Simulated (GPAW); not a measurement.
**RbCl (Fm-3m): refractive index against wavelength**

The refractive index of RbCl (Fm-3m) below the direct gap (4.60 eV on the mesh) is read from one computed spectrum, n = √(Re ε).

Cell: a, b, c = 4.630, 4.630, 4.630 Å (primitive vectors), 2 atoms.

Method: GPAW 26.7.0, LDA, RPA, k-mesh 10×10×10, local fields up to 50 eV, Lorentzian half width 0.2 eV.

Launch of the response step: `OMP_NUM_THREADS=1 python df.py`. The run took 98 s, its band step included, on 1 thread of Arm Neoverse V1, with other jobs on the host.

```
wavelength (nm)  photon energy E (eV)       n
           1064                 1.165  1.5228
            850                 1.459  1.5268
            700                 1.771  1.5323
            633                 1.959  1.5363
            532                 2.331  1.5457
            450                 2.755  1.5595
            405                 3.061       ?
```

In the single-oscillator model n² − 1 = E₀E_d/(E₀² − E²), so 1/(n² − 1) = E₀/E_d − E²/(E₀E_d) is linear in E².

Working, on the rows shown:

| x = E² (eV²) | y = 1/(n² − 1) |
| --- | --- |
| 1.35784 | 0.758196 |
| 2.12762 | 0.751248 |
| 3.13716 | 0.741871 |
| 3.83641 | 0.735176 |
| 5.43137 | 0.719845 |
| 7.59115 | 0.698304 |

Means: x̄ = 3.9136, ȳ = 0.73411. Σ(x − x̄)(y − ȳ) = -0.2516, Σ(x − x̄)² = 26.16. Slope = -0.2516 / 26.16 = -0.009618; intercept = ȳ − slope · x̄ = 0.77175. Turned back into n, the line misses the rows shown by at most 0.00028.

Problem. What does the fit predict for the withheld row, and how well does it do?

Solution. At x = 9.3718 the line gives y = 0.68161, that is 1.5707. The run gave 1.5720, so the extrapolation is off by 0.0013, 3 % of the range in the table.

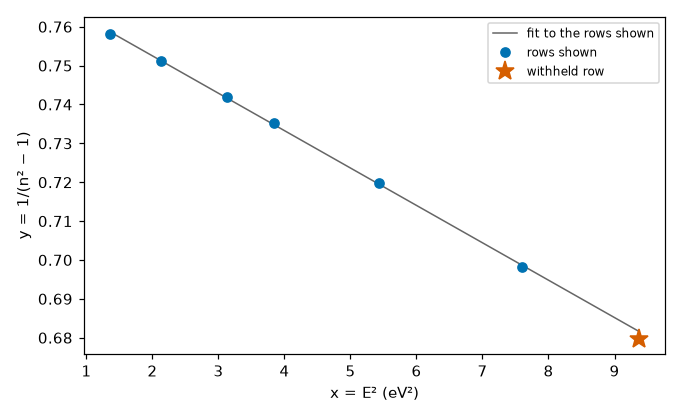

Refitted with all rows, the slope is -0.009789 and the intercept 0.77228. These give E₀ = √(intercept/−slope) = 8.88 eV and E_d = E₀/intercept = 11.5 eV; E₀ is 1.9 times the direct gap. The electronic limit at long wavelengths, without lattice vibrations, is n = √(1 + 1/intercept) = 1.515. The cell comes from an older database entry, whose edges can be off by a per cent or so. Excitons are left out; LDA gaps are as a rule too small. The values come from a sum over the points of one k-mesh and carry its error, which grows as the direct gap shrinks. Spin-orbit coupling is left out.

[Logs are printed without paths, hosts, clocks, repeated set-up lines and the standing remarks that a program may print on its own settings, such as how far it seeks lower states.]
